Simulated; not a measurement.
**Molecular dynamics, with input and output: Ta₈HC₈ (part 1 of 5)**

- system: Ta₈HC₈ (defect cell, 17 atoms in the cell)
- method: DFT PBE, scalar-relativistic, plane waves, PAW, PAW set soft_1, no spin polarisation

The structure derives from an entry of the Crystallography Open Database. It belongs to a series of runs on one base structure; here: dynamics from the start. Figures and captions count atoms from 1; the log counts them from 0 in places.

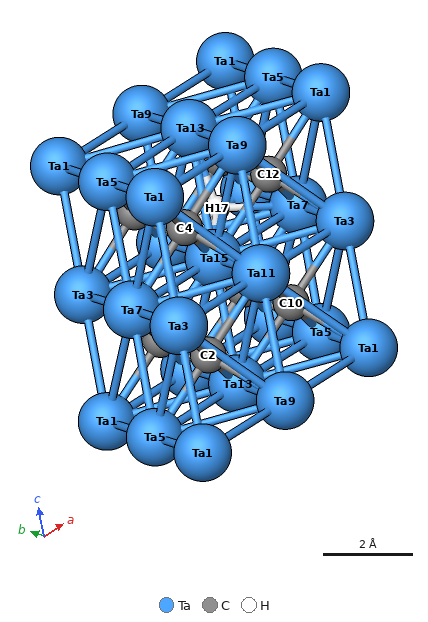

*The structure as given in the input (ball-and-stick view of the cell of the calculation, seen slightly off an axis; atoms are numbered from 1 in the order of the input).*

The input
```yaml
crystal:
  lattice:
    - [0.0, 4.454, 4.454]
    - [4.454, 0.0, 4.454]
    - [4.454, 4.454, 0.0]
  atoms:
    - { symbol: Ta, position: [0.00079531, 0.00087895, 0.00095873] }
    - { symbol: C, position: [0.25018097, 0.25037592, 0.2505291] }
    - { symbol: Ta, position: [0.00073673, 0.00081973, 0.49770893] }
    - { symbol: C, position: [0.25023295, 0.25042643, 0.74911345] }
    - { symbol: Ta, position: [0.0007607, 0.49755708, 0.00092365] }
    - { symbol: C, position: [0.25021381, 0.7490177, 0.25056048] }
    - { symbol: Ta, position: [0.00593255, 0.49801421, 0.4980218] }
    - { symbol: C, position: [0.24053752, 0.75316098, 0.75326368] }
    - { symbol: Ta, position: [0.49737241, 0.00087787, 0.00095764] }
    - { symbol: C, position: [0.74891663, 0.25037699, 0.25053015] }
    - { symbol: Ta, position: [0.49791352, 0.00626946, 0.49790246] }
    - { symbol: C, position: [0.75301045, 0.24074936, 0.75323312] }
    - { symbol: Ta, position: [0.49783586, 0.49781755, 0.00650967] }
    - { symbol: C, position: [0.75298577, 0.75310582, 0.24092603] }
    - { symbol: Ta, position: [0.49803428, 0.49801809, 0.49802572] }
    - { symbol: C, position: [0.75304211, 0.75316188, 0.75326458] }
    - { symbol: H, position: [0.62418103, 0.62543108, 0.62624869] }
basis:
  ecutwfc: 420.0
kpoints:
  mp_grid: { grid: [2, 2, 2] }
hamiltonian:
  xc: pbe
  pseudopotentials: { kind: paw, paw: { folder: soft_1 } }
scf:
  occupations: { method: fermi_dirac, width: 0.1 }
  lower_state_search: "off"
md:
  timestep: 0.5
  n_steps: 220
  ensemble: nve
  temperature: 2400.0
  initial_velocities: maxwell_boltzmann
  seed: 673436
```

Machine: 1 thread of Arm Neoverse V1, 24 GiB of memory available, shared host.

Run as:
```bash
dft run input.yaml --threads 1 --pin off --max-ram 3072MiB --backend cpu --events-out ev --progress --plain --runs-dir out
```

Output
```
Warning: md: disabling space-group detection — thermal motion breaks the input geometry's symmetry, so no spatial operation reduces the k-mesh or symmetrises the density; time reversal is kept, so that k and −k are solved as one point where they differ and the mesh holds both, and exact exchange and, on two spinor components, a DFT+U term hold to it where the run has them: on two components no moment then forms, and a state that bears one, which a typed moment (crystal.atoms[].spin; refused beside efield: under a hybrid functional) reaches, can lie lower, under hf by electronvolts; crystal.symmetry.detect: false (a key that needs symmetry detection or time reversal refuses this as the deck is read) with time_reversal: false beside it drops time reversal too
Engine: dft, aarch64-unknown-linux-gnu
Pseudopotentials: kind: paw
Pseudopotential: Ta, paw, valence charge 13, recommended cutoff 420 eV (normal), [file]
Pseudopotential: C, paw, valence charge 4, recommended cutoff 420 eV (normal), [file]
Pseudopotential: H, paw, valence charge 1, recommended cutoff 420 eV (normal), [file]
Functional definition: PBE
  parameter kappa = 0.804
  parameter beta = 0.06672455060314922
  exchange = pbe_x(kappa = kappa, mu = beta*pi^2/3)
  correlation = pbe_c(beta = beta)
Crystal: 17 atoms, lattice volume = 176.718 Å³
Basis set: ecut = 420 eV, 3479 PW (Γ), exchange–correlation on 90×90×90 points (8 copies of the dense FFT grid, shifted against one another)
Bands: 86, of which v1, the nominal top of the filled ones, is band 69 counted from 1 (68 counted from 0)
Symmetry: 1 space group operations
k-points: 8
Non-local potential: Ta, projectors of the file, l = 0: 3, l = 1: 2, l = 2: 2, l = 3: 1
Non-local potential: C, projectors of the file, l = 0: 2, l = 1: 2, l = 2: 1
Non-local potential: H, projectors of the file, l = 0: 2, l = 1: 1
PAW form: soft (Blöchl's): semilocal exchange-correlation on the pseudo side does not see the compensation charge
PAW one-centre angular grid: Ta, 590 points (default); XC on 64 Gauss nodes
PAW one-centre angular grid: C, 110 points (default); XC on 64 Gauss nodes
PAW one-centre angular grid: H, 110 points (default); XC on 64 Gauss nodes
Initial density: superposition of atomic densities (chi_scale 0.1, normalization cell, long waves kept (reshape's long-wave potential 0.00 eV rms))
Initial wavefunctions: pseudopotential atomic-orbital guess
Functional: x = pbe(κ = 0.804, μ = 0.2195149727645171), c = pbe(β = 0.06672455060314922)
SCF iter   1: F=—  HF=-81504.315321 eV  |F-HF|=—  |Δ(HF+E_count)|=         —  Δρ=1.13e-1  dr2=3.14e1  ethr=3.10e-3  ⟨swp⟩=4.5  Hψ=2512  notcnv=0  defer=8
preconditioner: auto → Resta (q_TF=auto, 2.615 Å⁻¹)  ε∞=7.6  [insulator: Δε(μ)=0.991 eV  Ē_g=9.315 eV  σ=0.100 eV  W_gap=0.99  n_scr=58 (ndim 8)  ℏωp=23.9 eV  f_vac=0.000  D(μ)=0.28/eV (n_scr^D=0)  ε∞_Penn≈7.6]
SCF iter   2: F=—  HF=-81496.175427 eV  |F-HF|=—  |Δ(HF+E_count)|=    8.14e0  Δρ=3.11e-2  dr2=1.46e0  ethr=3.10e-3  ⟨swp⟩=3.0  Hψ=1277  notcnv=0  defer=14
SCF iter   3: F=—  HF=-81495.920321 eV  |F-HF|=—  |Δ(HF+E_count)|=   2.55e-1  Δρ=1.47e-2  dr2=1.70e-1  ethr=1.07e-3  ⟨swp⟩=2.4  Hψ=1124  notcnv=0  defer=14
SCF iter   4: F=—  HF=-81495.916263 eV  |F-HF|=—  |Δ(HF+E_count)|=   4.06e-3  Δρ=1.14e-3  dr2=1.85e-3  ethr=1.24e-4  ⟨swp⟩=1.9  Hψ=868  notcnv=0  defer=14
SCF iter   5: F=—  HF=-81495.916592 eV  |F-HF|=—  |Δ(HF+E_count)|=   3.29e-4  Δρ=2.17e-4  dr2=4.21e-5  ethr=1.35e-6  ⟨swp⟩=2.0  Hψ=1027  notcnv=0  defer=14
SCF iter   6: F=—  HF=-81495.916607 eV  |F-HF|=—  |Δ(HF+E_count)|=   1.53e-5  Δρ=3.72e-5  dr2=2.47e-6  ethr=3.07e-8  ⟨swp⟩=2.5  Hψ=1250  notcnv=0  defer=14
SCF iter   7: F=—  HF=-81495.916796 eV  |F-HF|=—  |Δ(HF+E_count)|=   1.89e-4  Δρ=5.35e-6  dr2=4.25e-8  ethr=1.80e-9  ⟨swp⟩=2.0  Hψ=959  notcnv=0  defer=14
SCF iter   8: F=-81495.916796 eV  HF=-81495.916796 eV  |F-HF|=1.60e-10  |Δ(HF+E_count)|=  6.55e-10  Δρ=6.78e-7  dr2=5.31e-10  ethr=1.24e-11  ⟨swp⟩=4.0  Hψ=2137  notcnv=0
SCF 1 converged in 8 iterations: F = -81495.916796 eV  dr2 = 5.31e-10
  greatest PAW one-centre occupation: 0.999 electrons in one spin orbital (limit 2), on the Ta atom at site 2 (counted from 0), in its partial waves of l = 0
md step     0: t =     0.00 fs  T =  2400.0 K  F+E_penalty+E_count = -81495.91679610 eV  E_kin = 4.963584 eV  conserved = -81490.95321214 eV  (8 SCF iters)
Initial density: handed on by an earlier stage of this run
Initial wavefunctions: those handed on with the density
iter 1 solved again at ethr=6.09e-6 eV; its pass at ethr=3.10e-3 eV (dr2=8.34e-3 eV) is discarded
SCF iter   1: F=—  HF=-81495.907053 eV  |F-HF|=—  |Δ(HF+E_count)|=         —  Δρ=2.17e-3  dr2=8.49e-3  ethr=6.09e-6  ⟨swp⟩=2.1  Hψ=3320  notcnv=0
preconditioner: auto → Resta (q_TF=auto, 2.615 Å⁻¹)  ε∞=9.1  [insulator: Δε(μ)=0.646 eV  Ē_g=8.403 eV  σ=0.100 eV  W_gap=0.92  n_scr=58 (ndim 8)  ℏωp=23.9 eV  f_vac=0.000  D(μ)=1.75/eV (n_scr^D=8)  ε∞_Penn≈9.1]
SCF iter   2: F=—  HF=-81495.905318 eV  |F-HF|=—  |Δ(HF+E_count)|=   1.73e-3  Δρ=1.21e-3  dr2=2.52e-3  ethr=6.09e-6  ⟨swp⟩=1.0  Hψ=688  notcnv=0
SCF iter   3: F=—  HF=-81495.904553 eV  |F-HF|=—  |Δ(HF+E_count)|=   7.65e-4  Δρ=1.24e-4  dr2=1.85e-5  ethr=1.84e-6  ⟨swp⟩=2.0  Hψ=973  notcnv=0
SCF iter   4: F=—  HF=-81495.904548 eV  |F-HF|=—  |Δ(HF+E_count)|=   4.80e-6  Δρ=2.43e-5  dr2=6.87e-7  ethr=1.35e-8  ⟨swp⟩=2.1  Hψ=1028  notcnv=0
SCF iter   5: F=—  HF=-81495.904736 eV  |F-HF|=—  |Δ(HF+E_count)|=   1.88e-4  Δρ=2.96e-6  dr2=1.40e-8  ethr=1.24e-11  ⟨swp⟩=3.2  Hψ=2853  notcnv=0
SCF iter   6: F=-81495.904736 eV  HF=-81495.904736 eV  |F-HF|=5.82e-11  |Δ(HF+E_count)|=  5.24e-10  Δρ=4.59e-7  dr2=3.07e-10  ethr=1.02e-11  ⟨swp⟩=2.0  Hψ=2197  notcnv=0
SCF 2 converged in 6 iterations: F = -81495.904736 eV  dr2 = 3.07e-10
md step     1: t =     0.50 fs  T =  2394.1 K  F+E_penalty+E_count = -81495.90473578 eV  E_kin = 4.951339 eV  conserved = -81490.95339662 eV  (6 SCF iters)
[... from here on the SCF iterations and repeated set-up lines of each step are left out, up to the last step ...]
SCF 3 converged in 6 iterations: F = -81495.866158 eV  dr2 = 3.18e-10
md step     2: t =     1.00 fs  T =  2375.3 K  F+E_penalty+E_count = -81495.86615837 eV  E_kin = 4.912593 eV  conserved = -81490.95356496 eV  (6 SCF iters)
md step     3: t =     1.50 fs  T =  2343.0 K  F+E_penalty+E_count = -81495.79932124 eV  E_kin = 4.845637 eV  conserved = -81490.95368374 eV  (6 SCF iters)
md step     4: t =     2.00 fs  T =  2296.6 K  F+E_penalty+E_count = -81495.70336780 eV  E_kin = 4.749660 eV  conserved = -81490.95370752 eV  (6 SCF iters)
md step     5: t =     2.50 fs  T =  2236.5 K  F+E_penalty+E_count = -81495.57898093 eV  E_kin = 4.625393 eV  conserved = -81490.95358771 eV  (4 SCF iters)
md step     6: t =     3.00 fs  T =  2164.1 K  F+E_penalty+E_count = -81495.42906281 eV  E_kin = 4.475774 eV  conserved = -81490.95328845 eV  (3 SCF iters)
md step     7: t =     3.50 fs  T =  2082.2 K  F+E_penalty+E_count = -81495.25920178 eV  E_kin = 4.306395 eV  conserved = -81490.95280717 eV  (3 SCF iters)
md step     8: t =     4.00 fs  T =  1994.7 K  F+E_penalty+E_count = -81495.07761842 eV  E_kin = 4.125423 eV  conserved = -81490.95219560 eV  (3 SCF iters)
md step     9: t =     4.50 fs  T =  1906.4 K  F+E_penalty+E_count = -81494.89433356 eV  E_kin = 3.942774 eV  conserved = -81490.95156005 eV  (3 SCF iters)
md step    10: t =     5.00 fs  T =  1822.1 K  F+E_penalty+E_count = -81494.71953257 eV  E_kin = 3.768496 eV  conserved = -81490.95103701 eV  (6 SCF iters)
md step    11: t =     5.50 fs  T =  1745.9 K  F+E_penalty+E_count = -81494.56149145 eV  E_kin = 3.610744 eV  conserved = -81490.95074782 eV  (3 SCF iters)
md step    12: t =     6.00 fs  T =  1679.8 K  F+E_penalty+E_count = -81494.42477507 eV  E_kin = 3.474029 eV  conserved = -81490.95074643 eV  (3 SCF iters)
md step    13: t =     6.50 fs  T =  1623.9 K  F+E_penalty+E_count = -81494.30944452 eV  E_kin = 3.358448 eV  conserved = -81490.95099619 eV  (3 SCF iters)
md step    14: t =     7.00 fs  T =  1576.4 K  F+E_penalty+E_count = -81494.21160690 eV  E_kin = 3.260219 eV  conserved = -81490.95138757 eV  (3 SCF iters)
md step    15: t =     7.50 fs  T =  1534.3 K  F+E_penalty+E_count = -81494.12503215 eV  E_kin = 3.173245 eV  conserved = -81490.95178741 eV  (3 SCF iters)
md step    16: t =     8.00 fs  T =  1494.6 K  F+E_penalty+E_count = -81494.04314459 eV  E_kin = 3.091056 eV  conserved = -81490.95208849 eV  (3 SCF iters)
md step    17: t =     8.50 fs  T =  1454.6 K  F+E_penalty+E_count = -81493.96068218 eV  E_kin = 3.008449 eV  conserved = -81490.95223358 eV  (3 SCF iters)
md step    18: t =     9.00 fs  T =  1413.0 K  F+E_penalty+E_count = -81493.87462436 eV  E_kin = 2.922408 eV  conserved = -81490.95221628 eV  (3 SCF iters)
md step    19: t =     9.50 fs  T =  1369.5 K  F+E_penalty+E_count = -81493.78436022 eV  E_kin = 2.832294 eV  conserved = -81490.95206621 eV  (3 SCF iters)
md step    20: t =    10.00 fs  T =  1324.6 K  F+E_penalty+E_count = -81493.69131428 eV  E_kin = 2.739487 eV  conserved = -81490.95182728 eV  (6 SCF iters)
md step    21: t =    10.50 fs  T =  1279.8 K  F+E_penalty+E_count = -81493.59831548 eV  E_kin = 2.646771 eV  conserved = -81490.95154475 eV  (3 SCF iters)
md step    22: t =    11.00 fs  T =  1236.7 K  F+E_penalty+E_count = -81493.50893947 eV  E_kin = 2.557684 eV  conserved = -81490.95125584 eV  (3 SCF iters)
md step    23: t =    11.50 fs  T =  1197.2 K  F+E_penalty+E_count = -81493.42695579 eV  E_kin = 2.475969 eV  conserved = -81490.95098643 eV  (3 SCF iters)
md step    24: t =    12.00 fs  T =  1163.0 K  F+E_penalty+E_count = -81493.35592676 eV  E_kin = 2.405174 eV  conserved = -81490.95075317 eV  (3 SCF iters)
md step    25: t =    12.50 fs  T =  1135.5 K  F+E_penalty+E_count = -81493.29894896 eV  E_kin = 2.348384 eV  conserved = -81490.95056462 eV  (3 SCF iters)
md step    26: t =    13.00 fs  T =  1116.0 K  F+E_penalty+E_count = -81493.25850653 eV  E_kin = 2.308082 eV  conserved = -81490.95042423 eV  (3 SCF iters)
md step    27: t =    13.50 fs  T =  1105.4 K  F+E_penalty+E_count = -81493.23640159 eV  E_kin = 2.286069 eV  conserved = -81490.95033280 eV  (3 SCF iters)
md step    28: t =    14.00 fs  T =  1104.1 K  F+E_penalty+E_count = -81493.23373285 eV  E_kin = 2.283443 eV  conserved = -81490.95029002 eV  (3 SCF iters)
md step    29: t =    14.50 fs  T =  1112.4 K  F+E_penalty+E_count = -81493.25090114 eV  E_kin = 2.300606 eV  conserved = -81490.95029516 eV  (3 SCF iters)
md step    30: t =    15.00 fs  T =  1130.1 K  F+E_penalty+E_count = -81493.28762821 eV  E_kin = 2.337281 eV  conserved = -81490.95034701 eV  (6 SCF iters)
md step    31: t =    15.50 fs  T =  1156.8 K  F+E_penalty+E_count = -81493.34298487 eV  E_kin = 2.392541 eV  conserved = -81490.95044386 eV  (3 SCF iters)
md step    32: t =    16.00 fs  T =  1191.8 K  F+E_penalty+E_count = -81493.41543010 eV  E_kin = 2.464847 eV  conserved = -81490.95058281 eV  (3 SCF iters)
md step    33: t =    16.50 fs  T =  1234.0 K  F+E_penalty+E_count = -81493.50286552 eV  E_kin = 2.552106 eV  conserved = -81490.95075970 eV  (4 SCF iters)
md step    34: t =    17.00 fs  T =  1282.2 K  F+E_penalty+E_count = -81493.60270242 eV  E_kin = 2.651732 eV  conserved = -81490.95097038 eV  (3 SCF iters)
md step    35: t =    17.50 fs  T =  1334.9 K  F+E_penalty+E_count = -81493.71192761 eV  E_kin = 2.760716 eV  conserved = -81490.95121197 eV  (3 SCF iters)
md step    36: t =    18.00 fs  T =  1390.4 K  F+E_penalty+E_count = -81493.82714780 eV  E_kin = 2.875664 eV  conserved = -81490.95148395 eV  (3 SCF iters)
md step    37: t =    18.50 fs  T =  1447.1 K  F+E_penalty+E_count = -81493.94459682 eV  E_kin = 2.992808 eV  conserved = -81490.95178895 eV  (3 SCF iters)
md step    38: t =    19.00 fs  T =  1502.8 K  F+E_penalty+E_count = -81494.06011236 eV  E_kin = 3.107981 eV  conserved = -81490.95213123 eV  (3 SCF iters)
md step    39: t =    19.50 fs  T =  1555.3 K  F+E_penalty+E_count = -81494.16913361 eV  E_kin = 3.216628 eV  conserved = -81490.95250541 eV  (3 SCF iters)
md step    40: t =    20.00 fs  T =  1602.4 K  F+E_penalty+E_count = -81494.26684729 eV  E_kin = 3.313967 eV  conserved = -81490.95288049 eV  (7 SCF iters)
md step    41: t =    20.50 fs  T =  1641.8 K  F+E_penalty+E_count = -81494.34869880 eV  E_kin = 3.395515 eV  conserved = -81490.95318333 eV  (4 SCF iters)
md step    42: t =    21.00 fs  T =  1672.1 K  F+E_penalty+E_count = -81494.41151179 eV  E_kin = 3.458220 eV  conserved = -81490.95329176 eV  (4 SCF iters)
md step    43: t =    21.50 fs  T =  1693.4 K  F+E_penalty+E_count = -81494.45524322 eV  E_kin = 3.502170 eV  conserved = -81490.95307292 eV  (3 SCF iters)
md step    44: t =    22.00 fs  T =  1707.9 K  F+E_penalty+E_count = -81494.48476386 eV  E_kin = 3.532279 eV  conserved = -81490.95248455 eV  (4 SCF iters)
md step    45: t =    22.50 fs  T =  1720.6 K  F+E_penalty+E_count = -81494.51017750 eV  E_kin = 3.558482 eV  conserved = -81490.95169581 eV  (4 SCF iters)
md step    46: t =    23.00 fs  T =  1737.3 K  F+E_penalty+E_count = -81494.54404743 eV  E_kin = 3.592958 eV  conserved = -81490.95108988 eV  (3 SCF iters)
md step    47: t =    23.50 fs  T =  1762.3 K  F+E_penalty+E_count = -81494.59570008 eV  E_kin = 3.644660 eV  conserved = -81490.95104003 eV  (4 SCF iters)
md step    48: t =    24.00 fs  T =  1795.9 K  F+E_penalty+E_count = -81494.66585191 eV  E_kin = 3.714242 eV  conserved = -81490.95161028 eV  (4 SCF iters)
md step    49: t =    24.50 fs  T =  1834.1 K  F+E_penalty+E_count = -81494.74570643 eV  E_kin = 3.793209 eV  conserved = -81490.95249716 eV  (4 SCF iters)
md step    50: t =    25.00 fs  T =  1870.3 K  F+E_penalty+E_count = -81494.82130833 eV  E_kin = 3.868025 eV  conserved = -81490.95328321 eV  (7 SCF iters)
md step    51: t =    25.50 fs  T =  1898.3 K  F+E_penalty+E_count = -81494.87967073 eV  E_kin = 3.925952 eV  conserved = -81490.95371837 eV  (4 SCF iters)
md step    52: t =    26.00 fs  T =  1914.2 K  F+E_penalty+E_count = -81494.91268331 eV  E_kin = 3.958893 eV  conserved = -81490.95378996 eV  (3 SCF iters)
md step    53: t =    26.50 fs  T =  1916.7 K  F+E_penalty+E_count = -81494.91762606 eV  E_kin = 3.964005 eV  conserved = -81490.95362113 eV  (3 SCF iters)
md step    54: t =    27.00 fs  T =  1906.2 K  F+E_penalty+E_count = -81494.89558745 eV  E_kin = 3.942236 eV  conserved = -81490.95335102 eV  (3 SCF iters)
md step    55: t =    27.50 fs  T =  1884.0 K  F+E_penalty+E_count = -81494.84949840 eV  E_kin = 3.896425 eV  conserved = -81490.95307358 eV  (3 SCF iters)
md step    56: t =    28.00 fs  T =  1851.8 K  F+E_penalty+E_count = -81494.78271013 eV  E_kin = 3.829876 eV  conserved = -81490.95283397 eV  (4 SCF iters)
md step    57: t =    28.50 fs  T =  1811.1 K  F+E_penalty+E_count = -81494.69826739 eV  E_kin = 3.745623 eV  conserved = -81490.95264397 eV  (3 SCF iters)
md step    58: t =    29.00 fs  T =  1763.0 K  F+E_penalty+E_count = -81494.59867771 eV  E_kin = 3.646182 eV  conserved = -81490.95249575 eV  (3 SCF iters)
md step    59: t =    29.50 fs  T =  1708.6 K  F+E_penalty+E_count = -81494.48594045 eV  E_kin = 3.533562 eV  conserved = -81490.95237808 eV  (3 SCF iters)
md step    60: t =    30.00 fs  T =  1648.5 K  F+E_penalty+E_count = -81494.36167625 eV  E_kin = 3.409395 eV  conserved = -81490.95228146 eV  (7 SCF iters)
md step    61: t =    30.50 fs  T =  1583.6 K  F+E_penalty+E_count = -81494.22727466 eV  E_kin = 3.275079 eV  conserved = -81490.95219591 eV  (3 SCF iters)
md step    62: t =    31.00 fs  T =  1514.3 K  F+E_penalty+E_count = -81494.08402714 eV  E_kin = 3.131915 eV  conserved = -81490.95211260 eV  (3 SCF iters)
md step    63: t =    31.50 fs  T =  1441.5 K  F+E_penalty+E_count = -81493.93323544 eV  E_kin = 2.981210 eV  conserved = -81490.95202534 eV  (3 SCF iters)
md step    64: t =    32.00 fs  T =  1365.6 K  F+E_penalty+E_count = -81493.77629446 eV  E_kin = 2.824365 eV  conserved = -81490.95192960 eV  (3 SCF iters)
md step    65: t =    32.50 fs  T =  1287.6 K  F+E_penalty+E_count = -81493.61475057 eV  E_kin = 2.662928 eV  conserved = -81490.95182265 eV  (3 SCF iters)
md step    66: t =    33.00 fs  T =  1208.1 K  F+E_penalty+E_count = -81493.45033641 eV  E_kin = 2.498632 eV  conserved = -81490.95170426 eV  (3 SCF iters)
md step    67: t =    33.50 fs  T =  1128.3 K  F+E_penalty+E_count = -81493.28498233 eV  E_kin = 2.333408 eV  conserved = -81490.95157450 eV  (3 SCF iters)
```

Time and hardware: the PBE dynamics run behind this (17 atoms in its input) took 16 min of wall time on one thread of Arm Neoverse V1. The machine was shared, so the time is rough. The program was a development build.
